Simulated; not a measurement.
Geometry relaxation, with input and output: Hf₂CuN₂Cl₂ (part 1 of 2)

System: Hf₂CuN₂Cl₂ (R-3m, 7 atoms in the cell).
Method: DFT PBE+D3(BJ), scalar-relativistic, plane waves, PAW, no spin polarisation.

The structure derives from a Materials Project entry. It belongs to a series of runs on one base structure; here: 1 Cu put on empty site 1 of 1 host cells, relaxed.

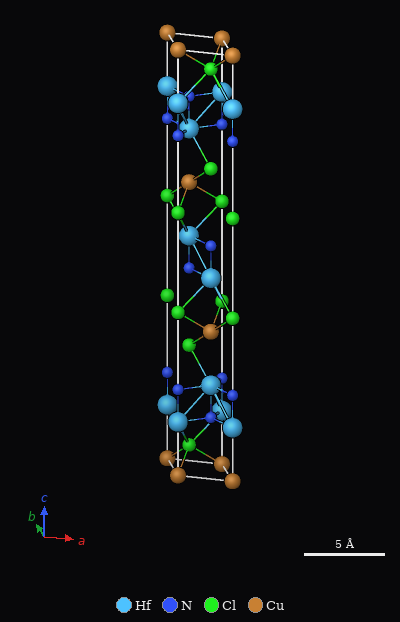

The starting structure (ball-and-stick view of the cell 3 times as large as that of the calculation, set on its symmetry axes, seen at an oblique angle).

## Input
```yaml
crystal:
  lattice:
    - [1.8236294661, 1.0528729632, 9.3762817528]
    - [-1.8236294661, 1.0528729632, 9.3762817528]
    - [0.0, -2.1057459264, 9.3762817528]
  atoms:
    - { symbol: Hf, position: [0.874275197, 0.874275197, 0.874275197] }
    - { symbol: Hf, position: [0.125724803, 0.125724803, 0.125724803] }
    - { symbol: "N", position: [0.7983023828, 0.7983023828, 0.7983023828] }
    - { symbol: "N", position: [0.2016976172, 0.2016976172, 0.2016976172] }
    - { symbol: Cl, position: [0.6171771583, 0.6171771583, 0.6171771583] }
    - { symbol: Cl, position: [0.3828228417, 0.3828228417, 0.3828228417] }
    - { symbol: Cu, position: [0.0, 0.0, 0.0] }
basis:
  ecutwfc: 420
kpoints:
  mp_grid: { grid: [9, 9, 9] }
hamiltonian:
  xc: pbe
  dispersion: d3bj
scf:
  occupations: { method: gaussian, width: 0.1 }
output:
  forces: true
  stress: true
  eigenvalues: true
relax:
  adjacent_minimum: "off"
  f_tol: 0.025
  max_steps: 60
  cell: { stress_tol: 0.12 }
```

Run on 2 threads of Arm Neoverse V2, 24 GiB of memory available, shared host.

Launched with:
```bash
dft run input.yaml --threads 2 --pin off --max-ram 5120MiB --backend cpu --events-out ev --progress --plain --runs-dir out
```

## Log
```
basis.fft_grid_basis auto: the FFT boxes are laid along the combinations [[1, 0, -1], [0, 1, -1], [0, 0, 1]] of the cell's own vectors, 3.647, 3.647 and 9.610 Å long. The dense box has 25×25×72 points. Along the cell's own vectors, as sized, it would have 72×72×72, 8.29 times as many. Of the 12 symmetry operations that the crystal satisfies within crystal.symmetry.tolerance (time reversal apart; of a slab, those that keep its plane) the dense box along the cell's own vectors carries 12, and the one as laid loses 8 of those. basis.fft_grid_basis: typed keeps the cell's own vectors: state it where this run's energies or levels are differenced outside the engine with another run's, or held beside a run that keeps those vectors.
Engine: dft, aarch64-unknown-linux-gnu
Pseudopotentials: kind: paw
Pseudopotential: Hf, paw, valence charge 26, recommended cutoff 420 eV (normal), Hf.paw
Pseudopotential: N, paw, valence charge 5, recommended cutoff 420 eV (normal), N.paw
Pseudopotential: Cl, paw, valence charge 7, recommended cutoff 420 eV (normal), Cl.paw
Pseudopotential: Cu, paw, valence charge 19, recommended cutoff 420 eV (normal), Cu.paw
Functional definition: PBE
  parameter kappa = 0.804
  parameter beta = 0.06672455060314922
  exchange = pbe_x(kappa = kappa, mu = beta*pi^2/3)
  correlation = pbe_c(beta = beta)
Crystal: 7 atoms, lattice volume = 108.018 Å³
Basis set: ecut = 420 eV, 2059 PW (Γ), FFT grids on a1−a3, a2−a3, a3, exchange–correlation on 50×50×144 points (8 copies of the dense FFT grid, shifted against one another)
Bands: 57, of which v1, the nominal top of the filled ones, is band 48 counted from 1 (47 counted from 0)
Symmetry: 12 space group operations
Space group: R-3m (ITA 166), of the structure as read, at distance tolerance 4.8e-5 Å
k-points: 85 of 729
Non-local potential: Hf, projectors of the file, l = 0: 3, l = 1: 2, l = 2: 2, l = 3: 3
Non-local potential: N, projectors of the file, l = 0: 2, l = 1: 2, l = 2: 1
Non-local potential: Cl, projectors of the file, l = 0: 2, l = 1: 2, l = 2: 2
Non-local potential: Cu, projectors of the file, l = 0: 3, l = 1: 2, l = 2: 3, l = 3: 1
PAW form: soft (Blöchl's): semilocal exchange-correlation on the pseudo side does not see the compensation charge
PAW one-centre angular grid: Hf, 590 points (default); XC on 64 Gauss nodes
PAW one-centre angular grid: N, 110 points (default); XC on 64 Gauss nodes
PAW one-centre angular grid: Cl, 110 points (default); XC on 64 Gauss nodes
PAW one-centre angular grid: Cu, 590 points (default); XC on 64 Gauss nodes
Initial density: superposition of atomic densities (neutral atoms: chi_scale 0, normalization atom), corrected by the library's trained network
Initial wavefunctions: pseudopotential atomic-orbital guess
Functional: x = pbe(κ = 0.804, μ = 0.2195149727645171), c = pbe(β = 0.06672455060314922)
SCF iter   1: F=—  HF=-41005.057881 eV  |F-HF|=—  |Δ(HF+E_count)|=         —  Δρ=1.30e-2  dr2=7.16e-1  ethr=1.77e-3  ⟨swp⟩=5.8  Hψ=15852  notcnv=0
preconditioner: auto → LDOS  [metal: Δε(μ)=0.046 eV  Ē_g=15.262 eV  σ=0.100 eV  W_gap=0.25  n_scr=36 (ndim 8)  ℏωp=32.5 eV  f_vac=0.023  D(μ)=1.09/eV (n_scr^D=4)  β→1.0]
SCF iter   2: F=—  HF=-41005.241546 eV  |F-HF|=—  |Δ(HF+E_count)|=   1.84e-1  Δρ=3.40e-2  dr2=2.01e0  ethr=7.53e-4  ⟨swp⟩=3.0  Hψ=10687  notcnv=0  defer=216  recentre
SCF iter   3: F=—  HF=-41004.955037 eV  |F-HF|=—  |Δ(HF+E_count)|=   2.87e-1  Δρ=1.18e-2  dr2=2.47e-1  ethr=7.53e-4  ⟨swp⟩=3.0  Hψ=10702  notcnv=0  defer=202
SCF iter   4: F=—  HF=-41004.912318 eV  |F-HF|=—  |Δ(HF+E_count)|=   4.27e-2  Δρ=3.02e-3  dr2=9.52e-3  ethr=2.60e-4  ⟨swp⟩=2.1  Hψ=6696  notcnv=0  defer=196
SCF iter   5: F=—  HF=-41004.910999 eV  |F-HF|=—  |Δ(HF+E_count)|=   1.32e-3  Δρ=9.19e-4  dr2=1.30e-3  ethr=1.00e-5  ⟨swp⟩=2.0  Hψ=6205  notcnv=0  defer=196
SCF iter   6: F=—  HF=-41004.910920 eV  |F-HF|=—  |Δ(HF+E_count)|=   7.94e-5  Δρ=3.06e-4  dr2=7.50e-5  ethr=1.37e-6  ⟨swp⟩=2.0  Hψ=5890  notcnv=0  defer=196
SCF iter   7: F=—  HF=-41004.910945 eV  |F-HF|=—  |Δ(HF+E_count)|=   2.49e-5  Δρ=1.34e-4  dr2=1.10e-5  ethr=7.89e-8  ⟨swp⟩=2.0  Hψ=7922  notcnv=0  defer=196
SCF iter   8: F=—  HF=-41004.910953 eV  |F-HF|=—  |Δ(HF+E_count)|=   8.09e-6  Δρ=3.66e-5  dr2=1.61e-6  ethr=1.16e-8  ⟨swp⟩=2.6  Hψ=8458  notcnv=0  defer=196
SCF iter   9: F=—  HF=-41004.910953 eV  |F-HF|=—  |Δ(HF+E_count)|=   1.54e-7  Δρ=8.39e-6  dr2=2.16e-7  ethr=1.69e-9  ⟨swp⟩=2.1  Hψ=8214  notcnv=0  defer=196
SCF iter  10: F=-41004.910953 eV  HF=-41004.910953 eV  |F-HF|=1.79e-9  |Δ(HF+E_count)|=   1.54e-8  Δρ=3.99e-6  dr2=1.17e-8  ethr=1.05e-10  ⟨swp⟩=9.7  Hψ=18855  notcnv=0
SCF 1 converged in 10 iterations: F = -41004.910953 eV  dr2 = 1.17e-8
  greatest PAW one-centre occupation: 1.000 electrons in one spin orbital (limit 2), on the Cu atom at site 6 (counted from 0), in its partial waves of l = 0
relax step   1: F+E_penalty+E_count = -41004.91095268 eV  Δ(F+E_penalty+E_count) = +0.000e0 eV  max|allowed force component| = 9.662e-2 eV/Å  Δτ_max = 0.0000 Å  P = +0.132 GPa  Ω = 108.018 Å³  (10 SCF iters, dr2 threshold 1.00e-7 eV, accepted)
Crystal: 7 atoms, lattice volume = 108.479 Å³
Initial density: handed on by an earlier stage of this run
Initial wavefunctions: those handed on with the density
iter 1 solved again at ethr=2.30e-6 eV; its pass at ethr=3.10e-3 eV (dr2=2.18e-3 eV) is discarded
SCF iter   1: F=—  HF=-41004.912183 eV  |F-HF|=—  |Δ(HF+E_count)|=         —  Δρ=1.56e-3  dr2=2.12e-3  ethr=2.30e-6  ⟨swp⟩=2.1  Hψ=20761  notcnv=0
preconditioner: auto → LDOS  [metal: Δε(μ)=0.057 eV  Ē_g=15.251 eV  σ=0.100 eV  W_gap=0.30  n_scr=36 (ndim 8)  ℏωp=32.5 eV  f_vac=0.024  D(μ)=2.22/eV (n_scr^D=4)  β→1.0]
SCF iter   2: F=—  HF=-41004.912024 eV  |F-HF|=—  |Δ(HF+E_count)|=   1.59e-4  Δρ=1.28e-3  dr2=1.76e-3  ethr=2.24e-6  ⟨swp⟩=2.0  Hψ=9200  notcnv=0
SCF iter   3: F=—  HF=-41004.911568 eV  |F-HF|=—  |Δ(HF+E_count)|=   4.56e-4  Δρ=7.75e-4  dr2=4.18e-4  ethr=1.86e-6  ⟨swp⟩=2.0  Hψ=8797  notcnv=0
SCF iter   4: F=—  HF=-41004.911465 eV  |F-HF|=—  |Δ(HF+E_count)|=   1.03e-4  Δρ=1.99e-4  dr2=2.80e-5  ethr=4.40e-7  ⟨swp⟩=2.0  Hψ=8845  notcnv=0
SCF iter   5: F=—  HF=-41004.911458 eV  |F-HF|=—  |Δ(HF+E_count)|=   6.60e-6  Δρ=4.42e-5  dr2=1.77e-6  ethr=2.95e-8  ⟨swp⟩=2.4  Hψ=6988  notcnv=0
SCF iter   6: F=-41004.911458 eV  HF=-41004.911458 eV  |F-HF|=2.97e-8  |Δ(HF+E_count)|=   8.62e-8  Δρ=1.46e-5  dr2=2.17e-7  ethr=7.37e-10  ⟨swp⟩=5.2  Hψ=18336  notcnv=0
SCF 2 converged in 6 iterations: F = -41004.911458 eV  dr2 = 2.17e-7
relax step   2: F+E_penalty+E_count = -41004.91145806 eV  Δ(F+E_penalty+E_count) = -5.054e-4 eV  max|allowed force component| = 5.817e-2 eV/Å  Δτ_max = 0.0076 Å  P = -0.163 GPa  Ω = 108.479 Å³  energy of the carried Pulay correction = -6.831e-4 eV  (6 SCF iters, dr2 threshold 7.00e-7 eV, accepted)
Crystal: 7 atoms, lattice volume = 108.184 Å³
iter 1 solved again at ethr=2.96e-6 eV; its pass at ethr=3.10e-3 eV (dr2=2.82e-3 eV) is discarded
SCF iter   1: F=—  HF=-41004.913220 eV  |F-HF|=—  |Δ(HF+E_count)|=         —  Δρ=1.30e-3  dr2=2.85e-3  ethr=2.96e-6  ⟨swp⟩=2.0  Hψ=17558  notcnv=0
preconditioner: auto → LDOS  [metal: Δε(μ)=0.054 eV  Ē_g=15.249 eV  σ=0.100 eV  W_gap=0.29  n_scr=38 (ndim 8)  ℏωp=32.5 eV  f_vac=0.023  D(μ)=2.08/eV (n_scr^D=4)  β→1.0]
SCF iter   2: F=—  HF=-41004.912996 eV  |F-HF|=—  |Δ(HF+E_count)|=   2.24e-4  Δρ=1.39e-3  dr2=2.32e-3  ethr=2.96e-6  ⟨swp⟩=2.0  Hψ=8390  notcnv=0
SCF iter   3: F=—  HF=-41004.912562 eV  |F-HF|=—  |Δ(HF+E_count)|=   4.35e-4  Δρ=1.08e-3  dr2=8.75e-4  ethr=2.45e-6  ⟨swp⟩=2.0  Hψ=8882  notcnv=0
SCF iter   4: F=—  HF=-41004.912356 eV  |F-HF|=—  |Δ(HF+E_count)|=   2.05e-4  Δρ=1.60e-4  dr2=3.41e-5  ethr=9.21e-7  ⟨swp⟩=2.0  Hψ=8758  notcnv=0
SCF iter   5: F=—  HF=-41004.912349 eV  |F-HF|=—  |Δ(HF+E_count)|=   7.36e-6  Δρ=4.86e-5  dr2=4.50e-6  ethr=3.59e-8  ⟨swp⟩=2.0  Hψ=8263  notcnv=0
SCF iter   6: F=—  HF=-41004.912349 eV  |F-HF|=—  |Δ(HF+E_count)|=   3.72e-8  Δρ=1.51e-5  dr2=3.06e-7  ethr=4.74e-9  ⟨swp⟩=2.2  Hψ=6360  notcnv=0
SCF iter   7: F=-41004.912349 eV  HF=-41004.912349 eV  |F-HF|=5.96e-9  |Δ(HF+E_count)|=   5.00e-8  Δρ=4.32e-6  dr2=1.18e-8  ethr=2.24e-10  ⟨swp⟩=4.7  Hψ=17333  notcnv=0
SCF 3 converged in 7 iterations: F = -41004.912349 eV  dr2 = 1.18e-8
relax step   3: F+E_penalty+E_count = -41004.91234919 eV  Δ(F+E_penalty+E_count) = -8.911e-4 eV  max|allowed force component| = 5.272e-2 eV/Å  Δτ_max = 0.0088 Å  P = -0.066 GPa  Ω = 108.184 Å³  energy of the carried Pulay correction = -2.471e-4 eV  (7 SCF iters, dr2 threshold 2.13e-7 eV, accepted)
Crystal: 7 atoms, lattice volume = 108.174 Å³
iter 1 solved again at ethr=7.94e-7 eV; its pass at ethr=3.10e-3 eV (dr2=7.54e-4 eV) is discarded
SCF iter   1: F=—  HF=-41004.912809 eV  |F-HF|=—  |Δ(HF+E_count)|=         —  Δρ=5.74e-4  dr2=7.62e-4  ethr=7.94e-7  ⟨swp⟩=1.5  Hψ=16022  notcnv=0
preconditioner: auto → LDOS  [metal: Δε(μ)=0.056 eV  Ē_g=15.255 eV  σ=0.100 eV  W_gap=0.29  n_scr=36 (ndim 8)  ℏωp=32.5 eV  f_vac=0.024  D(μ)=2.10/eV (n_scr^D=4)  β→1.0]
SCF iter   2: F=—  HF=-41004.912772 eV  |F-HF|=—  |Δ(HF+E_count)|=   3.68e-5  Δρ=5.93e-4  dr2=5.80e-4  ethr=7.94e-7  ⟨swp⟩=2.0  Hψ=8306  notcnv=0
SCF iter   3: F=—  HF=-41004.912620 eV  |F-HF|=—  |Δ(HF+E_count)|=   1.52e-4  Δρ=7.09e-5  dr2=9.38e-6  ethr=6.11e-7  ⟨swp⟩=2.0  Hψ=8157  notcnv=0
SCF iter   4: F=—  HF=-41004.912609 eV  |F-HF|=—  |Δ(HF+E_count)|=   1.07e-5  Δρ=6.16e-5  dr2=2.75e-6  ethr=9.87e-9  ⟨swp⟩=2.0  Hψ=6451  notcnv=0
SCF iter   5: F=—  HF=-41004.912609 eV  |F-HF|=—  |Δ(HF+E_count)|=   3.09e-7  Δρ=4.21e-5  dr2=1.55e-6  ethr=2.90e-9  ⟨swp⟩=2.0  Hψ=8850  notcnv=0
SCF iter   6: F=—  HF=-41004.912608 eV  |F-HF|=—  |Δ(HF+E_count)|=   2.26e-7  Δρ=1.70e-5  dr2=2.61e-7  ethr=1.63e-9  ⟨swp⟩=2.0  Hψ=5271  notcnv=0
SCF iter   7: F=-41004.912608 eV  HF=-41004.912608 eV  |F-HF|=1.57e-8  |Δ(HF+E_count)|=   4.25e-8  Δρ=3.92e-6  dr2=1.69e-8  ethr=1.83e-10  ⟨swp⟩=4.0  Hψ=14793  notcnv=0
SCF 4 converged in 7 iterations: F = -41004.912608 eV  dr2 = 1.69e-8
relax step   4: F+E_penalty+E_count = -41004.91260841 eV  Δ(F+E_penalty+E_count) = -2.592e-4 eV  max|allowed force component| = 1.474e-2 eV/Å  Δτ_max = 0.0026 Å  P = +0.049 GPa  Ω = 108.174 Å³  energy of the carried Pulay correction = -2.317e-4 eV  (7 SCF iters, dr2 threshold 1.74e-7 eV, accepted)
Initial wavefunctions: pseudopotential atomic-orbital guess (no wavefunctions were taken with the density)
iter 1 solved again at ethr=9.37e-8 eV; its pass at ethr=3.10e-3 eV (dr2=8.90e-5 eV) is discarded
SCF iter   1: F=—  HF=-41004.912797 eV  |F-HF|=—  |Δ(HF+E_count)|=         —  Δρ=6.63e-5  dr2=1.39e-7  ethr=9.37e-8  ⟨swp⟩=3.1  Hψ=28955  notcnv=0
preconditioner: auto → LDOS  [metal: Δε(μ)=0.055 eV  Ē_g=15.254 eV  σ=0.100 eV  W_gap=0.29  n_scr=36 (ndim 8)  ℏωp=32.5 eV  f_vac=0.024  D(μ)=2.15/eV (n_scr^D=4)  β→1.0]
SCF iter   2: F=—  HF=-41004.912844 eV  |F-HF|=—  |Δ(HF+E_count)|=   4.70e-5  Δρ=1.54e-5  dr2=1.54e-7  ethr=1.47e-10  ⟨swp⟩=2.5  Hψ=9016  notcnv=0
SCF iter   3: F=—  HF=-41004.912844 eV  |F-HF|=—  |Δ(HF+E_count)|=   6.16e-8  Δρ=2.48e-5  dr2=4.15e-7  ethr=1.47e-10  ⟨swp⟩=2.4  Hψ=8911  notcnv=0  recentre
SCF iter   4: F=—  HF=-41004.912844 eV  |F-HF|=—  |Δ(HF+E_count)|=   1.10e-7  Δρ=1.15e-6  dr2=7.14e-10  ethr=1.47e-10  ⟨swp⟩=2.0  Hψ=8848  notcnv=0
SCF iter   5: F=-41004.912844 eV  HF=-41004.912844 eV  |F-HF|=1.46e-11  |Δ(HF+E_count)|=   4.97e-9  Δρ=3.82e-7  dr2=1.10e-10  ethr=1.00e-12  ⟨swp⟩=4.8  Hψ=17785  notcnv=0
SCF 5 converged in 5 iterations: F = -41004.912844 eV  dr2 = 1.10e-10
relax step   5: F+E_penalty+E_count = -41004.91284371 eV  Δ(F+E_penalty+E_count) = -2.353e-4 eV  max|allowed force component| = 1.484e-2 eV/Å  Δτ_max = 0.0000 Å  P = +0.052 GPa  Ω = 108.174 Å³  stress off target by 5.52e-2 GPa  SCF on the basis re-selected at this cell (its energy is not comparable with the rows above)  (5 SCF iters)
```

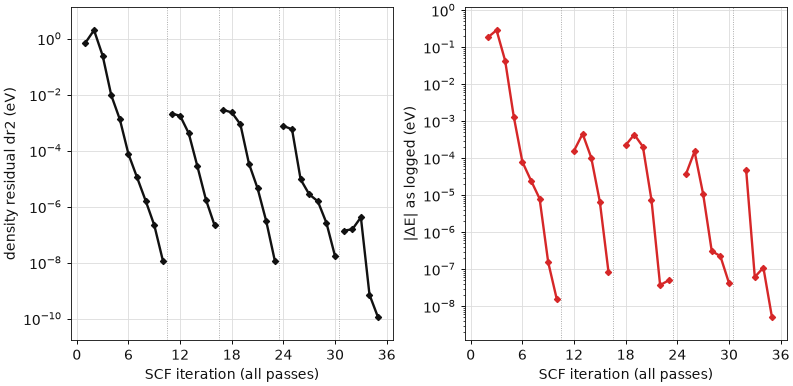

Convergence of the self-consistent field: density residual dr2 and size of the energy change against the SCF iteration. The dotted lines part the SCF passes of the relaxation: geometry steps, rejected trials and re-solves on a re-selected basis. The 5 passes take 5 to 10 iterations each, 35 in all.

Timing: the PBE+D3(BJ) cell relaxation behind this (7 atoms in its input) took 73 s on 2 threads of Arm Neoverse V2. The machine was shared with other jobs. The program was a development build.
